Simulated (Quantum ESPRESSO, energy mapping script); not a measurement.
# MnS (Browneite): J from the energies of magnetic orders, part 2 of 2

Wanted: the magnetic order of MnS (Browneite), its couplings and an estimate of its ordering temperature, by PBE+U (4 eV), QE, GBRV.

PBE with U = 4 eV on Mn d, ortho-atomic projectors; plane waves, U on orthogonalised atomic orbitals unless named otherwise, collinear spin, no spin–orbit coupling.

So far. Step 3 (Order 2: compensated +−, cell A of 4 atoms): The run ends antiferromagnetic, 104.08 meV a magnetic atom below the parallel order of its cell. Step 4 (Parallel start in cell B (4 atoms)): The run ends ferromagnetic. For each magnetic atom its energy differs from the parallel run of the first cell by -0.99 meV, an error that one common reference would have brought in.

## 5. Order 4: compensated +−, cell B of 4 atoms

Level of this step: PBE with U = 4 eV on Mn d, ortho-atomic projectors, GBRV potentials (Quantum ESPRESSO).

This order reverses 6 of the 12 neighbours at 3.96 Å, 6 of the 6 neighbours at 5.60 Å and 12 of the 24 neighbours at 6.86 Å, counted for an average magnetic atom.

The input, pw.in:

```
&control
  calculation = 'scf'
  prefix = 'pw'
  outdir = './tmp/'
  pseudo_dir = './pseudo/'
  verbosity = 'low'
/
&system
  ibrav = 0
  nat = 4
  ntyp = 3
  ecutwfc = 45
  ecutrho = 360
  nbnd = 33
  occupations = 'smearing'
  smearing = 'fd'
  degauss = 0.00367493
  nspin = 2
  starting_magnetization(1) = 0.3000
  starting_magnetization(2) = -0.3000
/
&electrons
  conv_thr = 1.0e-08
  electron_maxstep = 120
  mixing_beta = 0.3
  mixing_mode = 'plain'
/
ATOMIC_SPECIES
  Mn1 54.9380 Mn.upf
  Mn2 54.9380 Mn.upf
  S 32.0600 S.upf
CELL_PARAMETERS angstrom
  0.00000000 -2.80000000 -2.80000000
  -2.80000000 0.00000000 -2.80000000
  2.80000000 2.80000000 -5.60000000
ATOMIC_POSITIONS crystal
  Mn1 0.50000000 0.50000000 0.50000000
  Mn2 0.00000000 0.00000000 0.00000000
  S 0.12500000 0.12500000 0.62500000
  S 0.62500000 0.62500000 0.12500000
K_POINTS automatic
  6 6 6 0 0 0
HUBBARD {ortho-atomic}
U Mn1-3d 4
U Mn2-3d 4
```

Run with:

```
> OMP_NUM_THREADS=1 mpirun -n 4 pw.x -nk 4 -in pw.in > pw.out
```

Log:

```text
[banner, memory and clock lines left out]
Program PWSCF v.7.5 starts
[...]
unit-cell volume          =     592.5578 (a.u.)^3
     number of atoms/cell      =            4
[...]
number of electrons       =        42.00
     number of Kohn-Sham states=           33
     kinetic-energy cutoff     =      45.0000  Ry
     charge density cutoff     =     360.0000  Ry
[...]
The total energy is F=E-TS. E is the sum of the following terms:
     one-electron contribution =    -315.56572863 Ry
     hartree contribution      =     168.66530848 Ry
     xc contribution           =     -70.42469086 Ry
     ewald contribution        =    -253.43760863 Ry
     Hubbard energy            =       0.09566040 Ry
     total magnetization       =    -0.00 Bohr mag/cell
     absolute magnetization    =     9.72 Bohr mag/cell
     convergence has been achieved in  12 iterations
[key lines of the parts left out:]
!    total energy              =    -470.66705924 Ry
the Fermi energy is     7.6586 ev
```

Wall time 32 s (4 MPI ranks of Arm Neoverse V2, shared host); peak memory 0.7 GiB.

The run ends antiferromagnetic, 80.04 meV a magnetic atom below the parallel order of its cell.

## 6. Run 5 (parallel; cell C, 6 atoms)

The parallel order again, as the reference for this cell.

The input, pw.in:

```
&control
  calculation = 'scf'
  prefix = 'pw'
  outdir = './tmp/'
  pseudo_dir = './pseudo/'
  verbosity = 'low'
/
&system
  ibrav = 0
  nat = 6
  ntyp = 2
  ecutwfc = 45
  ecutrho = 360
  nbnd = 54
  occupations = 'smearing'
  smearing = 'fd'
  degauss = 0.00367493
  nspin = 2
  starting_magnetization(1) = 0.3000
/
&electrons
  conv_thr = 1.5e-08
  electron_maxstep = 120
  mixing_beta = 0.3
  mixing_mode = 'plain'
/
ATOMIC_SPECIES
  Mn 54.9380 Mn.upf
  S 32.0600 S.upf
CELL_PARAMETERS angstrom
  0.00000000 -2.80000000 -2.80000000
  -5.60000000 0.00000000 0.00000000
  2.80000000 5.60000000 -2.80000000
ATOMIC_POSITIONS crystal
  Mn 0.66666667 0.66666667 0.33333333
  Mn 0.33333333 0.33333333 0.66666667
  Mn 0.00000000 0.00000000 0.00000000
  S 0.16666667 0.41666667 0.33333333
  S 0.83333333 0.08333333 0.66666667
  S 0.50000000 0.75000000 0.00000000
K_POINTS automatic
  6 6 6 0 0 0
HUBBARD {ortho-atomic}
U Mn-3d 4
```

Log:

```text
[banner, memory and clock lines left out]
Program PWSCF v.7.5 starts
[...]
unit-cell volume          =     888.8366 (a.u.)^3
     number of atoms/cell      =            6
[...]
number of electrons       =        63.00
     number of Kohn-Sham states=           54
     kinetic-energy cutoff     =      45.0000  Ry
     charge density cutoff     =     360.0000  Ry
[...]
The total energy is F=E-TS. E is the sum of the following terms:
     one-electron contribution =    -473.24369965 Ry
     hartree contribution      =     252.96778126 Ry
     xc contribution           =    -105.67696129 Ry
     ewald contribution        =    -380.15641294 Ry
     Hubbard energy            =       0.12626070 Ry
     total magnetization       =    15.00 Bohr mag/cell
     absolute magnetization    =    15.00 Bohr mag/cell
     convergence has been achieved in  11 iterations
[key lines of the parts left out:]
!    total energy              =    -705.98303192 Ry
the Fermi energy is     7.7956 ev
```

The job ended after 1.8 min (4 MPI ranks; peak memory 1.2 GiB; 7.2 min of CPU time).

The run ends ferromagnetic. For each magnetic atom its energy differs from the parallel run of the first cell by -1.40 meV, an error that one common reference would have brought in.

## 7. Uncompensated ++− start in cell C (6 atoms)

This order reverses 6.67 of the 12 neighbours at 3.96 Å, 2.67 of the 6 neighbours at 5.60 Å and 8 of the 24 neighbours at 6.86 Å, counted for an average magnetic atom.

Changes to pw.in since step 6:

```diff
@@ -10,6 +10,6 @@
   nat = 6
-  ntyp = 2
+  ntyp = 3
   ecutwfc = 45
   ecutrho = 360
-  nbnd = 54
+  nbnd = 49
   occupations = 'smearing'
@@ -19,2 +19,3 @@
   starting_magnetization(1) = 0.3000
+  starting_magnetization(2) = -0.3000
 /
@@ -27,3 +28,4 @@
 ATOMIC_SPECIES
-  Mn 54.9380 Mn.upf
+  Mn1 54.9380 Mn.upf
+  Mn2 54.9380 Mn.upf
   S 32.0600 S.upf
@@ -34,5 +36,5 @@
 ATOMIC_POSITIONS crystal
-  Mn 0.66666667 0.66666667 0.33333333
-  Mn 0.33333333 0.33333333 0.66666667
-  Mn 0.00000000 0.00000000 0.00000000
+  Mn1 0.66666667 0.66666667 0.33333333
+  Mn1 0.33333333 0.33333333 0.66666667
+  Mn2 0.00000000 0.00000000 0.00000000
   S 0.16666667 0.41666667 0.33333333
@@ -43,2 +45,3 @@
 HUBBARD {ortho-atomic}
-U Mn-3d 4
+U Mn1-3d 4
+U Mn2-3d 4
```

Log:

```text
[banner, memory and clock lines left out]
Program PWSCF v.7.5 starts
[...]
unit-cell volume          =     888.8366 (a.u.)^3
     number of atoms/cell      =            6
[...]
number of electrons       =        63.00
     number of Kohn-Sham states=           49
     kinetic-energy cutoff     =      45.0000  Ry
     charge density cutoff     =     360.0000  Ry
[...]
The total energy is F=E-TS. E is the sum of the following terms:
     one-electron contribution =    -473.36624638 Ry
     hartree contribution      =     253.00706512 Ry
     xc contribution           =    -105.63249886 Ry
     ewald contribution        =    -380.15641294 Ry
     Hubbard energy            =       0.14551952 Ry
     total magnetization       =     5.00 Bohr mag/cell
     absolute magnetization    =    14.54 Bohr mag/cell
     convergence has been achieved in  12 iterations
[key lines of the parts left out:]
!    total energy              =    -706.00257354 Ry
the Fermi energy is     7.7680 ev
```

Run time: 1.8 min. Hardware: 4 MPI ranks; peak memory 1.2 GiB.

The run ends ferrimagnetic, 88.63 meV a magnetic atom below the parallel order of its cell.

## 8. Run 7 (parallel; cell D, 6 atoms)

The parallel order again, as the reference for this cell.

This run holds the same structure in another cell (b 5.600 → 3.960 Å, c 6.859 → 9.699 Å, α 114.1 → 90.0°, β 106.8 → 90.0°, γ 90.0 → 120.0°).

The input, pw.in:

```
&control
  calculation = 'scf'
  prefix = 'pw'
  outdir = './tmp/'
  pseudo_dir = './pseudo/'
  verbosity = 'low'
/
&system
  ibrav = 0
  nat = 6
  ntyp = 2
  ecutwfc = 45
  ecutrho = 360
  nbnd = 54
  occupations = 'smearing'
  smearing = 'fd'
  degauss = 0.00367493
  nspin = 2
  starting_magnetization(1) = 0.3000
/
&electrons
  conv_thr = 1.5e-08
  electron_maxstep = 120
  mixing_beta = 0.3
  mixing_mode = 'plain'
/
ATOMIC_SPECIES
  Mn 54.9380 Mn.upf
  S 32.0600 S.upf
CELL_PARAMETERS angstrom
  0.00000000 2.80000000 2.80000000
  -2.80000000 0.00000000 -2.80000000
  -5.60000000 -5.60000000 5.60000000
ATOMIC_POSITIONS crystal
  Mn 0.00000000 0.00000000 0.00000000
  Mn 0.33333333 0.66666667 0.66666667
  Mn 0.66666667 0.33333333 0.33333333
  S 0.33333333 0.66666667 0.91666667
  S 0.66666667 0.33333333 0.58333333
  S 0.00000000 0.00000000 0.25000000
K_POINTS automatic
  6 6 3 0 0 0
HUBBARD {ortho-atomic}
U Mn-3d 4
```

Log:

```text
[banner, memory and clock lines left out]
Program PWSCF v.7.5 starts
[...]
unit-cell volume          =     888.8366 (a.u.)^3
     number of atoms/cell      =            6
[...]
number of electrons       =        63.00
     number of Kohn-Sham states=           54
     kinetic-energy cutoff     =      45.0000  Ry
     charge density cutoff     =     360.0000  Ry
[...]
The total energy is F=E-TS. E is the sum of the following terms:
     one-electron contribution =    -473.24467856 Ry
     hartree contribution      =     252.96921806 Ry
     xc contribution           =    -105.67731222 Ry
     ewald contribution        =    -380.15641294 Ry
     Hubbard energy            =       0.12625125 Ry
     total magnetization       =    15.00 Bohr mag/cell
     absolute magnetization    =    15.00 Bohr mag/cell
     convergence has been achieved in  11 iterations
[key lines of the parts left out:]
!    total energy              =    -705.98293442 Ry
the Fermi energy is     7.7989 ev
```

Run time: 45 s. Hardware: 4 MPI ranks; peak memory 0.89 GiB; 3 min of CPU time.

The run ends ferromagnetic. For each magnetic atom its energy differs from the parallel run of the first cell by -0.96 meV, an error that one common reference would have brought in.

## 9. Uncompensated ++− start in cell D (6 atoms)

This order reverses 4 of the 12 neighbours at 3.96 Å, 4 of the 6 neighbours at 5.60 Å and 12 of the 24 neighbours at 6.86 Å, counted for an average magnetic atom.

Changes to pw.in since step 8:

```diff
@@ -10,6 +10,6 @@
   nat = 6
-  ntyp = 2
+  ntyp = 3
   ecutwfc = 45
   ecutrho = 360
-  nbnd = 54
+  nbnd = 49
   occupations = 'smearing'
@@ -19,2 +19,3 @@
   starting_magnetization(1) = 0.3000
+  starting_magnetization(2) = -0.3000
 /
@@ -27,3 +28,4 @@
 ATOMIC_SPECIES
-  Mn 54.9380 Mn.upf
+  Mn1 54.9380 Mn.upf
+  Mn2 54.9380 Mn.upf
   S 32.0600 S.upf
@@ -34,5 +36,5 @@
 ATOMIC_POSITIONS crystal
-  Mn 0.00000000 0.00000000 0.00000000
-  Mn 0.33333333 0.66666667 0.66666667
-  Mn 0.66666667 0.33333333 0.33333333
+  Mn1 0.00000000 0.00000000 0.00000000
+  Mn1 0.33333333 0.66666667 0.66666667
+  Mn2 0.66666667 0.33333333 0.33333333
   S 0.33333333 0.66666667 0.91666667
@@ -43,2 +45,3 @@
 HUBBARD {ortho-atomic}
-U Mn-3d 4
+U Mn1-3d 4
+U Mn2-3d 4
```

Log:

```text
[banner, memory and clock lines left out]
Program PWSCF v.7.5 starts
[...]
unit-cell volume          =     888.8366 (a.u.)^3
     number of atoms/cell      =            6
[...]
number of electrons       =        63.00
     number of Kohn-Sham states=           49
     kinetic-energy cutoff     =      45.0000  Ry
     charge density cutoff     =     360.0000  Ry
[...]
The total energy is F=E-TS. E is the sum of the following terms:
     one-electron contribution =    -473.31708875 Ry
     hartree contribution      =     252.98986307 Ry
     xc contribution           =    -105.64946783 Ry
     ewald contribution        =    -380.15641294 Ry
     Hubbard energy            =       0.13815657 Ry
     total magnetization       =     5.00 Bohr mag/cell
     absolute magnetization    =    14.70 Bohr mag/cell
     convergence has been achieved in  11 iterations
[key lines of the parts left out:]
!    total energy              =    -705.99494987 Ry
the Fermi energy is     7.7770 ev
```

The job ended after 42 s (4 MPI ranks; peak memory 0.94 GiB).

The run ends ferrimagnetic, 54.49 meV a magnetic atom below the parallel order of its cell.

## 10. Run 9 (parallel; cell E, 6 atoms)

A new cell needs its own zero of energy.

This run holds the same structure in another cell (c 9.699 → 8.854 Å, α 90.0 → 102.9°, β 90.0 → 102.9°, γ 120.0 → 90.0°).

The input, pw.in:

```
&control
  calculation = 'scf'
  prefix = 'pw'
  outdir = './tmp/'
  pseudo_dir = './pseudo/'
  verbosity = 'low'
/
&system
  ibrav = 0
  nat = 6
  ntyp = 2
  ecutwfc = 45
  ecutrho = 360
  nbnd = 54
  occupations = 'smearing'
  smearing = 'fd'
  degauss = 0.00367493
  nspin = 2
  starting_magnetization(1) = 0.3000
/
&electrons
  conv_thr = 1.5e-08
  electron_maxstep = 120
  mixing_beta = 0.3
  mixing_mode = 'plain'
/
ATOMIC_SPECIES
  Mn 54.9380 Mn.upf
  S 32.0600 S.upf
CELL_PARAMETERS angstrom
  0.00000000 2.80000000 2.80000000
  0.00000000 2.80000000 -2.80000000
  -8.40000000 -2.80000000 0.00000000
ATOMIC_POSITIONS crystal
  Mn 0.00000000 0.00000000 0.00000000
  Mn 0.33333333 0.33333333 0.66666667
  Mn 0.66666667 0.66666667 0.33333333
  S 0.41666667 0.91666667 0.83333333
  S 0.75000000 0.25000000 0.50000000
  S 0.08333333 0.58333333 0.16666667
K_POINTS automatic
  6 6 6 0 0 0
HUBBARD {ortho-atomic}
U Mn-3d 4
```

Log:

```text
[banner, memory and clock lines left out]
Program PWSCF v.7.5 starts
[...]
unit-cell volume          =     888.8366 (a.u.)^3
     number of atoms/cell      =            6
[...]
number of electrons       =        63.00
     number of Kohn-Sham states=           54
     kinetic-energy cutoff     =      45.0000  Ry
     charge density cutoff     =     360.0000  Ry
[...]
The total energy is F=E-TS. E is the sum of the following terms:
     one-electron contribution =    -473.24393114 Ry
     hartree contribution      =     252.96819293 Ry
     xc contribution           =    -105.67709588 Ry
     ewald contribution        =    -380.15641294 Ry
     Hubbard energy            =       0.12625693 Ry
     total magnetization       =    15.00 Bohr mag/cell
     absolute magnetization    =    15.00 Bohr mag/cell
     convergence has been achieved in  11 iterations
[key lines of the parts left out:]
!    total energy              =    -705.98299012 Ry
the Fermi energy is     7.7936 ev
```

Elapsed: 66 s, on 4 MPI ranks; peak memory 1 GiB.

The run ends ferromagnetic. For each magnetic atom its energy differs from the parallel run of the first cell by -1.21 meV, an error that one common reference would have brought in.

## 11. Order 10: uncompensated ++−, cell E of 6 atoms

This order reverses 5.33 of the 12 neighbours at 3.96 Å, 1.33 of the 6 neighbours at 5.60 Å and 16 of the 24 neighbours at 6.86 Å, counted for an average magnetic atom.

Changes to pw.in since step 10:

```diff
@@ -10,6 +10,6 @@
   nat = 6
-  ntyp = 2
+  ntyp = 3
   ecutwfc = 45
   ecutrho = 360
-  nbnd = 54
+  nbnd = 49
   occupations = 'smearing'
@@ -19,2 +19,3 @@
   starting_magnetization(1) = 0.3000
+  starting_magnetization(2) = -0.3000
 /
@@ -27,3 +28,4 @@
 ATOMIC_SPECIES
-  Mn 54.9380 Mn.upf
+  Mn1 54.9380 Mn.upf
+  Mn2 54.9380 Mn.upf
   S 32.0600 S.upf
@@ -34,5 +36,5 @@
 ATOMIC_POSITIONS crystal
-  Mn 0.00000000 0.00000000 0.00000000
-  Mn 0.33333333 0.33333333 0.66666667
-  Mn 0.66666667 0.66666667 0.33333333
+  Mn1 0.00000000 0.00000000 0.00000000
+  Mn1 0.33333333 0.33333333 0.66666667
+  Mn2 0.66666667 0.66666667 0.33333333
   S 0.41666667 0.91666667 0.83333333
@@ -43,2 +45,3 @@
 HUBBARD {ortho-atomic}
-U Mn-3d 4
+U Mn1-3d 4
+U Mn2-3d 4
```

Log:

```text
[banner, memory and clock lines left out]
Program PWSCF v.7.5 starts
[...]
unit-cell volume          =     888.8366 (a.u.)^3
     number of atoms/cell      =            6
[...]
number of electrons       =        63.00
     number of Kohn-Sham states=           49
     kinetic-energy cutoff     =      45.0000  Ry
     charge density cutoff     =     360.0000  Ry
[...]
The total energy is F=E-TS. E is the sum of the following terms:
     one-electron contribution =    -473.34145082 Ry
     hartree contribution      =     252.99850157 Ry
     xc contribution           =    -105.64113063 Ry
     ewald contribution        =    -380.15641294 Ry
     Hubbard energy            =       0.14180281 Ry
     total magnetization       =     5.00 Bohr mag/cell
     absolute magnetization    =    14.63 Bohr mag/cell
     convergence has been achieved in  11 iterations
[key lines of the parts left out:]
!    total energy              =    -705.99869001 Ry
the Fermi energy is     7.5441 ev
```

Elapsed: 73 s, on 4 MPI ranks; peak memory 1 GiB.

The run ends ferrimagnetic, 71.20 meV a magnetic atom below the parallel order of its cell.

## 12. Mapping onto a Heisenberg model

Each energy difference is a sum of couplings weighted by the pairs that the order reverses. A few near shells are fitted to the differences by least squares. Energies are those extrapolated to zero occupation width, not the free energies F.

The orders that converged (zero: parallel moments in the same cell):

```csv
order,atoms,energy (meV a magnetic atom),moments (μB),moments kept as typed,"opposed neighbours at 3.96, 5.60, 6.86 Å"
parallel in cell A,4,0.00,4.36,yes,"0, 0, 0"
compensated +− in cell A,4,-104.08,4.29,yes,"8, 0, 16"
parallel in cell B,4,0.00,4.36,yes,"0, 0, 0"
compensated +− in cell B,4,-80.04,4.31,yes,"6, 6, 12"
parallel in cell C,6,0.00,4.36,yes,"0, 0, 0"
uncompensated ++− in cell C,6,-88.63,4.27 to 4.32,yes,"6.67, 2.67, 8"
parallel in cell D,6,0.00,4.36,yes,"0, 0, 0"
uncompensated ++− in cell D,6,-54.49,4.31 to 4.34,yes,"4, 4, 12"
parallel in cell E,6,0.00,4.36,yes,"0, 0, 0"
uncompensated ++− in cell E,6,-71.20,4.29 to 4.33,yes,"5.33, 1.33, 16"
```

Fitted to E = −Σ J e·e over ordered pairs of unit vectors (J > 0 favours parallel moments):

```csv
pair,distance (Å),neighbours,J (meV)
Mn–Mn,3.96,12,-6.47
Mn–Mn,5.60,6,-0.183
Mn–Mn,6.86,24,-0.0373
```

Adding the shell at 7.92 Å gives -6.4, -0.17, -0.032 and -0.10 meV and a mean-field temperature of 198 K.

In mean field these couplings order at 195 K, and give a Curie–Weiss temperature of -616 K.

## 13. Finite temperature

Mean field ignores fluctuations and overstates the ordering temperature, so the model is also sampled. The heat capacity peaks where order sets in.

Classical unit spins with these couplings on 8×8×4 copies of a cell that holds the lowest order (512 spins), heat-bath sweeps, cooled from random directions, 1009 sweeps to settle and 3027 measured at each temperature, averaged over 4 runs.

```csv
T (K),order along the lowest pattern,net moment,heat capacity (k_B a spin)
23.4,0.19,0.01,1.03
40.0,0.26,0.01,1.08
65.0,0.19,0.01,1.71
81.6,0.11,0.01,1.08
98.2,0.09,0.01,0.86
123,0.08,0.02,0.65
140,0.07,0.02,0.57
156,0.07,0.02,0.50
173,0.07,0.02,0.43
198,0.06,0.02,0.36
215,0.06,0.02,0.32
```

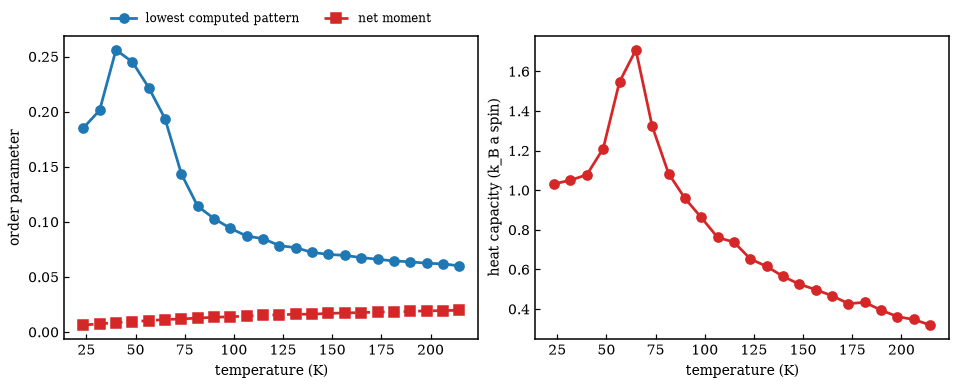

Order parameter and heat capacity against temperature.

The smoothed heat capacity peaks at 62.8 K. The order column follows one pattern alone; equivalent domains or another pattern share the rest.

## 14. Results

```json
{
 "lowest order tried": "compensated +− in cell A",
 "largest fitted value, Mn–Mn at 3.96 Å": "-6.47 meV",
 "ordering temperature, mean field": "195 K",
 "heat-capacity peak, Monte Carlo": "62.8 K"
}
```

In words: Of the orders tried, MnS (Browneite) prefers the order “compensated +− in cell A” under PBE+U (4 eV), QE, GBRV, with 8 of 12 neighbours at 3.96 Å, 0 of 6 neighbours at 5.60 Å and 16 of 24 neighbours at 6.86 Å opposed, and the heat capacity of the fitted model peaks near 63 K (Monte Carlo, classical spins). The model's best pattern is not among the orders that were run. The largest fitted coupling is the Mn–Mn pair at 3.96 Å, antiferromagnetic at -6.5 meV, across a ligand at about 109°. The orders also reverse pairs at 7.92 Å, which are not fitted, so the fitted values hold their part too. With 5 differences for 3 couplings the fit misses by 0.78 meV at most, a small part of the spread. In the fitted orders moments change by up to 2.2 % against the parallel run of the same cell, so their size stays put. Monte Carlo puts the peak at 0.32 of the mean-field temperature, low enough to point to frustration or weakly coupled layers or chains. In tests on simple cubic and body-centred models such peaks lay 5 to 6 % under the bulk value. On cooling, the order along the one computed pattern stays at or under 0.26: the model settles in an equivalent domain, a degenerate mixture or another order. The Curie–Weiss temperature is 9.8 times the peak temperature in size, a mark of frustration. The parallel order holds 5 μB a magnetic atom, spin 2.5; the common factor (S+1)/S would raise the classical 62.8 K to 87.9 K, a correction that often overshoots.

[Logs and program files are shortened in this print: banners, set-up blocks, solver, clock and traceback lines can be left out without a mark of their own.]

[Logs are printed without paths, hosts, clocks, repeated set-up lines and the standing remarks that a program may print on its own settings, such as how far it seeks lower states.]

[Hosts, paths, dates, database ids (printed as entryN), source tags and the programs' standing remarks are cut or masked in the printed files.]

[Where a cell is said to come from a database of computed structures, the database is the Materials Project.]
